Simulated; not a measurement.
**Debugging a many-body input for InSe (layers cut from the bulk crystal)**

Aim: the G0W0 gap of InSe (layers cut from the bulk crystal). The first input has a fault.

Program: an electronic-structure code. Level of theory: G0W0 on PBE, plane waves, PAW. Results are calculated unless marked as measured.

### Step 1. The starting structure

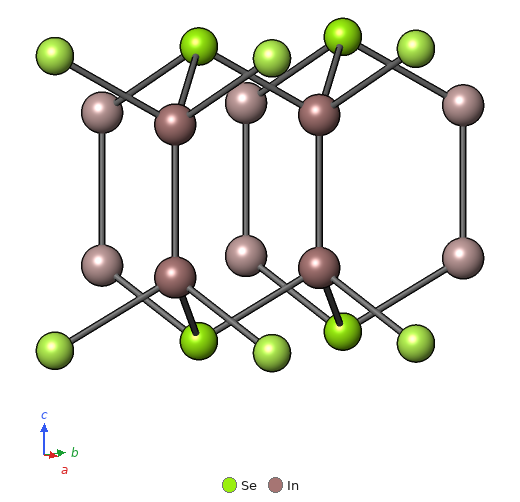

The cell as given, from the side, with the c axis up (selenium green, indium brown). 1×2×1 cells are drawn. Some periodic images of atoms are drawn too.

The cell holds 4 atoms: 2 Se and 2 In. Cell: a = 4.028 Å, b = 4.028 Å, c = 34.000 Å, α = 90.0°, β = 90.0°, γ = 120.0°. It derives from InSe. Vacuum lies along c.

The structure was relaxed with PBE-D3(BJ). The runs that relaxed it are not among those shown. The default PAW set here is soft_2. Its files were made with PBE. The Coulomb interaction is cut off across the vacuum.

### Step 2. First try

Input file input.yaml:

```yaml
crystal:
  lattice:
    - [4.0283608186, 0.0, 0.0]
    - [-2.0141804093, 3.4886628045, 0.0]
    - [0.0, 0.0, 34.0]
  atoms:
    - { symbol: Se, position: [0.3333333333, 0.6666666667, 0.4208345916] }
    - { symbol: In, position: [0.6666666667, 0.3333333333, 0.4589064024] }
    - { symbol: In, position: [0.6666666667, 0.3333333333, 0.5410935976] }
    - { symbol: Se, position: [0.3333333333, 0.6666666667, 0.5791654084] }
  periodic: [true, true, false]
kpoints:
  mp_grid: { grid: [1, 1, 1] }
hamiltonian:
  xc: pbe
scf:
  occupations: { method: fixed }
gw:
  n_empty_bands: 504
  ecut_chi: 60
  qp_bands: [v2, c2]
  qp_kpoints: band_edges
  screening: { model: contour_deformation }
```

Started as:

```sh
$ dft run input.yaml --threads 3 --pin off --max-ram 92160MiB --backend cuda --events-out ev --progress --plain --runs-dir out --devices 1 --max-vram 13GiB  # rebuilt from the run's record
```

Numbers of over 12 decimals in the logs are rounded to 6 here.

Log:

```text
GPUs: using 1 of 1 available (devices: 1).
Engine: dft, x86_64-unknown-linux-gnu
Pseudopotentials: kind: paw
Pseudopotential: Se, paw, valence charge 16, recommended cutoff 420 eV (normal), Se.paw
Pseudopotential: In, paw, valence charge 13, recommended cutoff 420 eV (normal), In.paw
Functional definition: PBE
  parameter kappa = 0.804
  parameter beta = 0.066725
  exchange = pbe_x(kappa = kappa, mu = beta*pi^2/3)
  correlation = pbe_c(beta = beta)
device memory: the entry about to start is reckoned to put 1.6 GiB on a device that reports 61.8 GiB free (of which the cap on the GPU budget leaves the run 13.0 GiB)
GPU FFT provider: cuFFT
GPU libraries: cuBLAS 13.8.2, cuFFT 12.4.0, cuSOLVER 12.3.4
Crystal: 4 atoms, lattice volume = 477.822 Å³
Basis set: ecut = 420 eV, 9353 PW (Γ)
Bands: 35, of which v1, the nominal top of the filled ones, is band 29 counted from 1 (28 counted from 0)
Symmetry: 12 space group operations
Space group: P-6m2 (ITA 187), of the structure as read, at distance tolerance 7.8e-5 Å
k-points: 1
Non-local potential: Se, projectors of the file, l = 0: 2, l = 1: 2, l = 2: 3, l = 3: 1
Non-local potential: In, projectors of the file, l = 0: 2, l = 1: 2, l = 2: 2, l = 3: 2
PAW form: soft (Blöchl's): semilocal exchange-correlation on the pseudo side does not see the compensation charge
PAW one-centre angular grid: Se, 590 points (default); XC on 64 Gauss nodes
PAW one-centre angular grid: In, 590 points (default); XC on 64 Gauss nodes
Initial density: superposition of atomic densities (neutral atoms: chi_scale 0, normalization atom), corrected by the library's trained network
Initial wavefunctions: pseudopotential atomic-orbital guess
GPU buffer pool allocated for 174960 grid points (all kernels)
GPU transforms: local potential and band sums: pruned to the plane-wave sphere, on 25×25×225
Functional: x = pbe(κ = 0.804, μ = 0.219515), c = pbe(β = 0.066725)
SCF iter   1: F=—  HF=-22125.473634 eV  |F-HF|=—  |Δ(HF+E_count)|=         —  Δρ=2.01e-2  dr2=4.52e0  ethr=1.77e-3  ⟨swp⟩=6.0  Hψ=138  notcnv=0  defer=4
preconditioner: auto → Resta (q_TF=auto, 1.920 Å⁻¹)  ε∞=1.6  [insulator: Δε(μ)=1.693 eV  Ē_g=13.371 eV  n_scr=62 (ndim 8)  ℏωp=10.5 eV  f_vac=0.738  ε∞_Penn≈1.6  vacuum switching on, ρ_ref=1.3e-2 e/Å³]
SCF iter   2: F=—  HF=-22124.795554 eV  |F-HF|=—  |Δ(HF+E_count)|=   6.78e-1  Δρ=9.85e-3  dr2=1.71e0  ethr=1.77e-3  ⟨swp⟩=5.0  Hψ=107  notcnv=0  defer=4
SCF iter   3: F=—  HF=-22124.525539 eV  |F-HF|=—  |Δ(HF+E_count)|=   2.70e-1  Δρ=5.60e-3  dr2=1.85e-1  ethr=1.77e-3  ⟨swp⟩=4.0  Hψ=73  notcnv=0  defer=4
SCF iter   4: F=—  HF=-22124.529930 eV  |F-HF|=—  |Δ(HF+E_count)|=   4.39e-3  Δρ=1.48e-3  dr2=1.43e-2  ethr=3.20e-4  ⟨swp⟩=3.0  Hψ=45  notcnv=0  defer=4
SCF iter   5: F=—  HF=-22124.530639 eV  |F-HF|=—  |Δ(HF+E_count)|=   7.08e-4  Δρ=3.46e-4  dr2=7.58e-4  ethr=2.47e-5  ⟨swp⟩=3.0  Hψ=67  notcnv=0  defer=4
SCF iter   6: F=—  HF=-22124.531032 eV  |F-HF|=—  |Δ(HF+E_count)|=   3.94e-4  Δρ=1.38e-4  dr2=9.59e-5  ethr=1.31e-6  ⟨swp⟩=3.0  Hψ=65  notcnv=0  defer=4
SCF iter   7: F=—  HF=-22124.531015 eV  |F-HF|=—  |Δ(HF+E_count)|=   1.76e-5  Δρ=3.82e-5  dr2=9.63e-6  ethr=1.65e-7  ⟨swp⟩=3.0  Hψ=70  notcnv=0  defer=4
SCF iter   8: F=—  HF=-22124.531018 eV  |F-HF|=—  |Δ(HF+E_count)|=   3.37e-6  Δρ=7.98e-6  dr2=3.80e-7  ethr=1.66e-8  ⟨swp⟩=3.0  Hψ=67  notcnv=0  defer=4
SCF iter   9: F=-22124.531018 eV  HF=-22124.531018 eV  |F-HF|=2.18e-8  |Δ(HF+E_count)|=   6.14e-7  Δρ=3.16e-6  dr2=6.62e-8  ethr=1.72e-10  ⟨swp⟩=16.0  Hψ=191  notcnv=0
SCF 1 converged in 9 iterations: F = -22124.531018 eV  dr2 = 6.62e-8
[...]
device memory: the entry about to start is reckoned to put 1.9 GiB on a device that reports 59.4 GiB free (of which the cap on the GPU budget leaves the run 13.0 GiB)
NSCF: frozen V_eff on 1 k-points
[...]
device memory: the entry about to start is reckoned to put 2.1 GiB on a device that reports 59.4 GiB free (of which the cap on the GPU budget leaves the run 13.0 GiB)
NSCF: frozen V_eff on 1 k-points
G₀W₀ screening: q 1/1
G₀W₀ self-energy: k 1/1
device memory: the entry about to start is reckoned to put 1.3 GiB on a device that reports 57.6 GiB free (of which the cap on the GPU budget leaves the run 13.0 GiB)
NSCF: frozen V_eff on 1 k-points
device memory: the entry about to start is reckoned to put 1.3 GiB on a device that reports 57.6 GiB free (of which the cap on the GPU budget leaves the run 13.0 GiB)
NSCF: frozen V_eff on 1 k-points
SCF converged after 9 iterations
Free energy (F): -22124.531018 eV
Harris-Foulkes:  -22124.531018 eV  (|F-HF|=2.18e-8)
Internal energy: -22124.531018 eV  (E = F + TS)
E sigma→0 (E₀):  -22124.531018 eV
Fermi energy:    -6.340642 eV
--- Per-component energies (eV) ---
  E_band       = -1637.928723
  E_kinetic    = 742.926930
  E_local      = -135844.963364  (includes V_loc(G=0)·N_el)
  E_nonlocal   = -457.655054
  E_hartree    = 67243.908192
  E_xc         = -641.306174
  E_vxc        = -397.816382  (∫ρ·V_xc dr)
  E_paw        = -12133.161102  (= ΣΔE_a)
  E_vpaw       = -168.227167  (= ΣTr[D̂ρ^β])
  E_aug_tail   = -0.001149  (compensation charges beyond the density's cutoff)
  E_ewald      = 58965.720703
  E_smearing   = -0.000000  (= −TS)
  E_closure    = -0.000000  (closes the sum)
  Σ components = -22124.531018   (vs F -22124.531018, Δ=0.00e0)
--- Band table (eV) ---
  k-point 0: bands = [... 25 lower, -6.4730, -6.4692, -6.3406, -6.3406, -4.8487, -3.8262, -2.0154, -2.0154, ... 2 higher]
--- G₀W₀: contour deformation, 6 samples at zero and on the imaginary axis and 1 off it, 1 q-point, 504 empty bands' worth ---
  eigenvalues of the whole cell's RPA ε∞ on this k-mesh (on a slab, of 1 + 4πα/V) = 1.2283, 18.9419, 18.9419; static W/v taken at q = 0 is 0.103146
  gw.qp_kpoints: band_edges: 1 of 1 stored k-point solved, in 1 pass; an edge of the gap read off the rows below is read off those points alone
  `?` marks the rows in doubt; gw_qp.tsv's column doubts and the gw_qp event give each row's grounds
    ik  band        ε_KS         Σx   Σc(E_QP)       V_xc       Z   E_QP_lin       E_QP  E_QP is
     0    28     -6.3406   -19.0691     4.2987   -15.5520  0.6914    -5.5753    -5.5590  root
     0    29     -6.3406   -19.0691     4.2987   -15.5520  0.6914    -5.5753    -5.5590  root
     0    30     -4.8487   -13.2699    -3.4429   -13.0946  0.7125    -8.2091    -8.4670  root ?
     0    31     -3.8262    -7.1821    -5.8220   -12.0701  0.6979    -4.7263    -4.7602  root
```

Run time: 11 s. Hardware: 1 × NVIDIA H100 80GB HBM3 (shared by 6 runs) with 3 threads of AMD EPYC 7R13 (Zen 3), shared host; peak memory 1.3 GiB; 7.7 s of CPU time.

In the SCF lines HF is the Harris–Foulkes energy and dr2 the Hartree energy of the density residual, in eV; the loop may stop once dr2 is under the threshold and the program's other checks hold. Hψ counts applications of the Hamiltonian.

**Diagnosis.**

The run ended normally, though the input holds a fault or crude settings.

The fault: one k-point. One point can't sample the density or the screening of a small cell, and the band edges may lie elsewhere in the zone.

It printed a gap of -2.91 eV, which is an artefact of the settings.

### Step 3. A better input

Now the one-shot GW correction: screening in the RPA, then the self-energy of the levels asked for.

Changes to input.yaml since step 2:

```diff
@@ -12,3 +12,3 @@
 kpoints:
-  mp_grid: { grid: [1, 1, 1] }
+  mp_grid: { grid: [3, 3, 1] }
 hamiltonian:
@@ -18,4 +18,4 @@
 gw:
-  n_empty_bands: 504
-  ecut_chi: 60
+  n_empty_bands: 360
+  ecut_chi: 48.0
   qp_bands: [v2, c2]
```

Log:

```text
GPUs: using 1 of 1 available (devices: 1).
[...]
GPU FFT provider: cuFFT
GPU libraries: cuBLAS 13.8.2, cuFFT 12.4.0, cuSOLVER 12.3.4
Crystal: 4 atoms, lattice volume = 477.822 Å³
Basis set: ecut = 420 eV, 9353 PW (Γ)
Bands: 35, of which v1, the nominal top of the filled ones, is band 29 counted from 1 (28 counted from 0)
Symmetry: 12 space group operations
[...]
k-points: 3 of 9 (time reversal used)
[...]
GPU buffer pool allocated for 174960 grid points (all kernels)
[...]
SCF iter   1: F=—  HF=-22135.596491 eV  |F-HF|=—  |Δ(HF+E_count)|=         —  Δρ=7.07e-4  dr2=3.12e-3  ethr=1.77e-3  ⟨swp⟩=6.3  Hψ=425  notcnv=0  defer=12
[...]
SCF iter   7: F=-22135.597190 eV  HF=-22135.597190 eV  |F-HF|=8.12e-9  |Δ(HF+E_count)|=   2.86e-7  Δρ=2.55e-6  dr2=4.41e-8  ethr=1.72e-10  ⟨swp⟩=18.7  Hψ=534  notcnv=0
SCF 1 converged in 7 iterations: F = -22135.597190 eV  dr2 = 4.41e-8
[...]
conduction bottom: of the k-points left out ik 2 came nearest to being solved in a further pass, in band 30 (counted from 1, as in the quasiparticle table): it holds the edge there only if its correction is more favourable than any solved in that band by at least 0.836 eV; those differ by 0.114 eV
[...]
0    28     -6.2607   -18.2660     2.3552   -15.6154  0.7178    -6.5592    -6.5561  root
     0    29     -5.9840   -14.8295     1.3950   -13.2609  0.7313    -6.1584    -6.1576  root
     0    30     -4.2975    -9.7194    -3.0586   -13.2076  0.7499    -3.8627    -3.8679  root
     0    31     -3.0840    -7.8022    -3.7625   -12.0919  0.7414    -2.5512    -2.5567  root
     1    28     -6.9995   -17.6520     2.4777   -14.8164  0.7094    -7.3626    -7.3574  root
     1    29     -6.2557   -15.4413     1.6200   -13.5544  0.7295    -6.5250    -6.5227  root
     1    30     -3.4120    -6.9897    -3.3813   -10.6864  0.7534    -3.0935    -3.0966  root
     1    31     -3.2779   -10.1646    -3.3241   -14.0768  0.7447    -2.6780    -2.6898  root
[key lines of the parts left out:]
SCF converged after 7 iterations
Free energy (F): -22135.597190 eV
Fermi energy:    -5.983978 eV
```

Run time: 17 s. Hardware: 1 × NVIDIA H100 80GB HBM3 (shared by 6 runs) with 3 threads; peak memory 1.5 GiB; 17 s of CPU time.

This step gave:

- bands summed: 389
- plane waves in the screening matrix: 351
- q-points in the mesh: 9
- G0W0 gap on the mesh: 2.290 eV
- k of the valence top: 0, 0, 0
- k of the conduction bottom: 0, 0, 0
- starting gap on the mesh: 1.686 eV
- Z at the valence top: 0.7313
- Z at the conduction bottom: 0.7499
- least direct G0W0 gap on the computed points: 2.290 eV

The gap on the mesh goes from 1.69 eV to 2.29 eV, a correction of +0.60 eV. Between the two edge states, bare exchange in place of the xc potential would open the gap by 5.06 eV, and correlation takes back 4.45 eV.

### Step 4. Results

| Quantity | Value |
| --- | --- |
| first try | converged after 11 s |
| better run | G0W0 gap on the mesh 2.29 eV (3×3×1 mesh, 360 empty bands, screening to 48 eV) |

In words: The second run differs in: mesh, empty bands and screening cutoff (eV). Bands and cutoff are finite, so the gap is not at the basis limit. The miss can reach some tenths of an eV and take either sign; the mesh is an error of its own. The mesh in the plane is coarse for a sheet; gap and any exciton binding can still move on denser ones. The many-body steps are scalar-relativistic: spin-orbit coupling is not in them.

[Paths, hosts, dates, memory and timing lines, banners, echoed tables and standing remarks are left out of the program output.]

[Logs are printed without paths, hosts, clocks, repeated set-up lines and the standing remarks that a program may print on its own settings, such as how far it seeks lower states.]

[Runs of the session that timed out or met a known fault of the program may be left out.]

[Cells called generated may have been cut or substituted from an entry of the Crystallography Open Database or the Materials Project.]

[Hosts, paths, dates, database ids (printed as entryN), source tags and the programs' standing remarks are cut or masked in the printed files.]
